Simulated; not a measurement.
# PHS (singlet): from Hartree-Fock to the top rungs at distance P1–S2 = 4.310 Å, cc-pVDZ, part 2 of 2

Gaussian basis; cc-pVDZ, core rule «outside noble gas», up to 10 orbitals frozen. Earlier steps stand in the parts before.

### 11 CASSCF and MRCISD+Q, 12 electrons in 9 orbitals

in.yaml reads:

```yaml
crystal:
  periodic: [false, false, false]
  atoms:
    - {symbol: P, position_ang: [0.000000, -0.264888, 3.026507]}
    - {symbol: S, position_ang: [0.000000, -0.511600, -1.276426]}
    - {symbol: H, position_ang: [0.000000, 0.776488, -1.750081]}
basis:
  gaussian: {orbitals: cc-pVDZ}
correlation: {method: fic_mrcisd_q, electrons: outside_noble_gas, active_space: {window: {electrons: 12, orbitals: 9}, shells: [{species: H, l: s, shell: 1}, {species: P, l: s, shell: 3}, {species: P, l: p, shell: 3}, {species: S, l: s, shell: 3}, {species: S, l: p, shell: 3}]}}
```

Started as:

```bash
> dft run in.yaml --threads 1 --pin off --events-out ev --progress --plain --max-ram 2393MiB
```

Standard output, shortened:

```text
Functional definition: HF
  name "HF"
  cite "Fock, Z. Phys. 61, 126 (1930) doi:10.1007/BF01340294"
  parent pbe
[...]
728 factors; integrals over basis functions are off by at most 1.3e-7 eV
[...]
mean field -20097.78109527 eV, -738.5798324860 hartree, gradient 2.3e-6 eV, S^2 0.000000; 16 other end points of the search recorded, 0 dependent functions left out; unrestricted orbitals would lower it
reference -20097.78109527 eV, -738.5798324860 hartree; 16, 16 occupied and 25, 25 virtual orbitals, 728 factors
state -20102.22991644 eV, -738.7433236483 hartree
contracted CI cycle   1: correlation 0.00000000 eV, 0.0000000000 hartree, residual 1.71e1 eV
contracted CI cycle   2: correlation -5.05754894 eV, -0.1858614954 hartree, residual 3.00e0 eV
contracted CI cycle   3: correlation -5.21548950 eV, -0.1916657038 hartree, residual 5.10e-1 eV
contracted CI cycle   4: correlation -5.21999298 eV, -0.1918312037 hartree, residual 1.21e-1 eV
contracted CI cycle   5: correlation -5.22024868 eV, -0.1918406005 hartree, residual 2.58e-2 eV
contracted CI cycle   6: correlation -5.22026014 eV, -0.1918410219 hartree, residual 5.99e-3 eV
contracted CI cycle   7: correlation -5.22026077 eV, -0.1918410450 hartree, residual 1.31e-3 eV
contracted CI cycle   8: correlation -5.22026080 eV, -0.1918410461 hartree, residual 2.98e-4 eV
state -20102.22991644 eV, -738.7433236483 hartree; corrected -20107.97534877 eV, -738.9544643923 hartree
Total energy: -20107.97534877 eV, -738.9544643923 hartree
Checks for a lower state left out: starts, orbital_swaps
```

Wall time 6.5 s (1 thread of Intel Xeon 6975P-C, shared host); peak memory 0.34 GiB.

From the report: 3,528 determinants; active occupations 2.00, 2.00, 1.99, 1.97, 1.17, 1.03, 0.98, 0.83, 0.03.

### 12 CASSCF and NEVPT2, 12 electrons in 9 orbitals

in.yaml reads:

```yaml
crystal:
  periodic: [false, false, false]
  atoms:
    - {symbol: P, position_ang: [0.000000, -0.264888, 3.026507]}
    - {symbol: S, position_ang: [0.000000, -0.511600, -1.276426]}
    - {symbol: H, position_ang: [0.000000, 0.776488, -1.750081]}
basis:
  gaussian: {orbitals: cc-pVDZ}
correlation: {method: sc_nevpt2, electrons: outside_noble_gas, active_space: {window: {electrons: 12, orbitals: 9}, shells: [{species: H, l: s, shell: 1}, {species: P, l: s, shell: 3}, {species: P, l: p, shell: 3}, {species: S, l: s, shell: 3}, {species: S, l: p, shell: 3}]}}
```

Launched as before.

Standard output, shortened:

```text
Functional definition: HF
  name "HF"
  cite "Fock, Z. Phys. 61, 126 (1930) doi:10.1007/BF01340294"
  parent pbe
[...]
728 factors; integrals over basis functions are off by at most 1.3e-7 eV
[...]
mean field -20097.78109527 eV, -738.5798324860 hartree, gradient 2.3e-6 eV, S^2 0.000000; 16 other end points of the search recorded, 0 dependent functions left out; unrestricted orbitals would lower it
reference -20097.78109527 eV, -738.5798324860 hartree; 16, 16 occupied and 25, 25 virtual orbitals, 728 factors
state -20102.22991644 eV, -738.7433236483 hartree
state -20102.22991644 eV, -738.7433236483 hartree; corrected -20106.59332081 eV, -738.9036758013 hartree
Total energy: -20106.59332081 eV, -738.9036758013 hartree
Checks for a lower state left out: starts, orbital_swaps
```

Run time: 5.5 s. Hardware: 1 thread of Intel Xeon 6975P-C, shared host.

From the report: 3,528 determinants; active occupations 2.00, 2.00, 1.99, 1.97, 1.17, 1.03, 0.98, 0.83, 0.03.

### 13 Natural occupations

Natural occupations of the CASSCF valence state about the gap (report; correlated orbitals 2 to 9): 1.997, 1.995, 1.974, 1.171, 1.027, 0.976, 0.831, 0.030. The count of effectively unpaired electrons, Σ n²(2 − n)², is 3.89; a single determinant of this spin has 0.

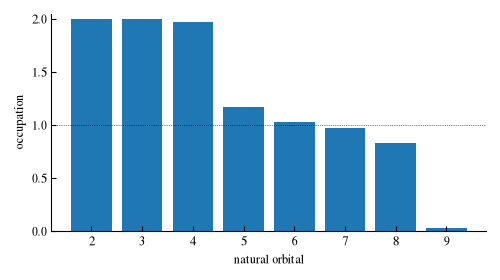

Natural occupations of the CASSCF valence state.

### 14 The ladder

No level here is safe as a reference; RCCSDT(Q) serves as a yardstick only. Rows without a time come out of other runs: HF, MP2 and CCSD of CCSD(T), CCSDT of CCSDT(Q), CASSCF and MRCISD of the multireference runs.

Differences are taken before rounding.

| method | energy from the lowest RHF (meV) | from RCCSDT(Q) (meV) | time |
| --- | --- | --- | --- |
| RHF | 0.0 | +10230.5 |  |
| UHF | -5051.1 | +5179.4 |  |
| RMP2 | -7433.7 | +2796.8 |  |
| UMP2 | -9551.1 | +679.4 |  |
| CISD | -7431.8 | +2798.7 | 1.3 s |
| RCCSD | -9065.2 | +1165.3 |  |
| UCCSD | -10999.2 | -768.7 |  |
| RCCSD(T) | -10244.2 | -13.7 | 3.8 s |
| UCCSD(T) | -11349.7 | -1119.1 | 22 s |
| BCCD(T) | -10137.4 | +93.2 | 4 s |
| RCCSDT | -10103.4 | +127.1 |  |
| UCCSDT | -11779.2 | -1548.7 |  |
| RCCSDT(Q) | -10230.5 | 0 | 11 s |
| UCCSDT(Q) | -11949.3 | -1718.7 | 1.9 min |
| CASSCF pair | -3313.0 | +6917.5 |  |
| NEVPT2 pair | -8497.6 | +1732.9 | 2.8 s |
| MRCISD pair | -9114.6 | +1115.9 |  |
| MRCISD+Q pair | -9834.5 | +396.0 | 3 s |
| CASSCF valence | -4448.8 | +5781.7 |  |
| NEVPT2 valence | -8812.2 | +1418.3 | 5.5 s |
| MRCISD valence | -9669.1 | +561.4 |  |
| MRCISD+Q valence | -10194.3 | +36.2 | 6.5 s |

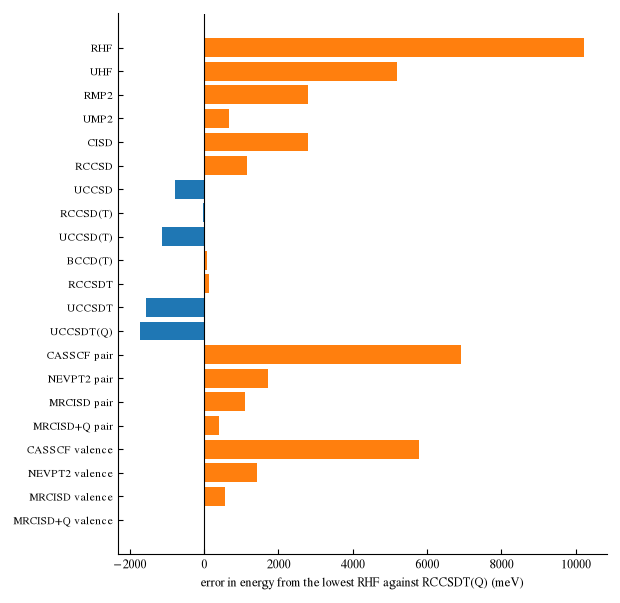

How far each level lands from RCCSDT(Q).

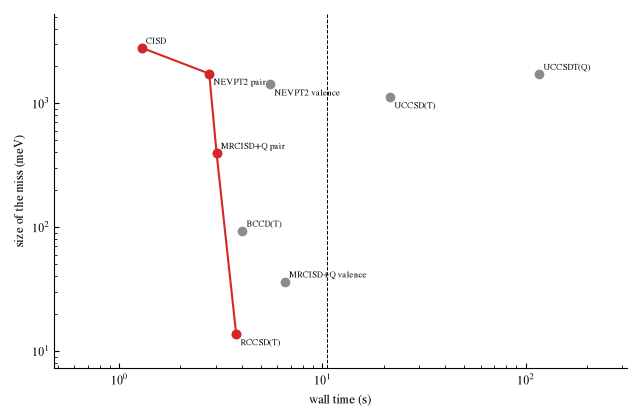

Miss against cost. Red marks the levels that no quicker level drawn beats (of those quicker than the yardstick), and the dashed line is the time of RCCSDT(Q). Times are from a shared host.

The program flags RCCSD(T), UCCSD(T), BCCD(T), RCCSDT(Q), UCCSDT(Q) as in doubt (see the logs), so the zero of the table is itself unsure.

### 15 Results

What follows sums up all 2 parts.

```
                      quantity        value
RCCSDT(Q) below the RHF energy  -10.2305 eV
           RMP2 from RCCSDT(Q)  +2796.8 meV
           UMP2 from RCCSDT(Q)   +679.4 meV
          RCCSD from RCCSDT(Q)  +1165.3 meV
       RCCSD(T) from RCCSDT(Q)    -13.7 meV
       UCCSD(T) from RCCSDT(Q)  -1119.1 meV
      UCCSDT(Q) from RCCSDT(Q)  -1718.7 meV
    NEVPT2 pair from RCCSDT(Q)  +1732.9 meV
  MRCISD+Q pair from RCCSDT(Q)   +396.0 meV
 NEVPT2 valence from RCCSDT(Q)  +1418.3 meV
                 T1 diagnostic        0.058
effectively unpaired electrons         3.89
```

RCCSD(T) lands -13.7 meV from the yardstick (0.1 % of the correlation energy). CCSD(T) misses by -13.7 meV on the restricted determinant and by -1119.1 meV on the unrestricted one; the two need not hold the same state or core. The occupations show strong static correlation (3.9 unpaired electrons where one determinant has 0). Warnings: restricted reference is unstable; spin contamination; large T1 diagnostic.
